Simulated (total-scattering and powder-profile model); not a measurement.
# Ripples and resolution in the pair distribution function of Ca₂Pb

Ca₂Pb, orthorhombic, space group Pnma (No. 62), with a = 7.990 Å, b = 5.128 Å and c = 9.574 Å (computed by DFT). G(r) was computed from the structure for X-rays, with the data cut at Q = 8 and 25 Å⁻¹.

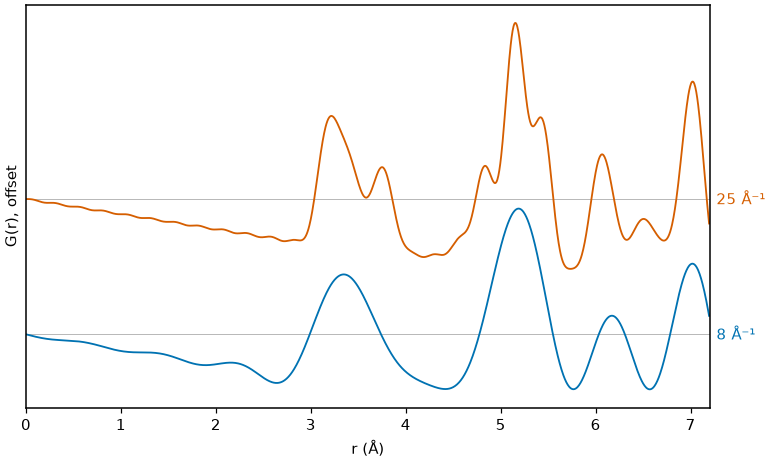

Two distances can be told apart only if they differ by about π/Q_max, which is 0.39 Å at 8 Å⁻¹ and 0.13 Å at 25 Å⁻¹. Thermal motion sets another limit: the pairs at the first distance alone give a peak about 0.23 Å wide, however far the data go. The cut also leaves ripples around every peak, with a period of about 2π/Q_max, 0.79 Å in the lowest curve. They are no distances, though they look like small peaks. The run says nothing on whether this crystal structure is the stable one.
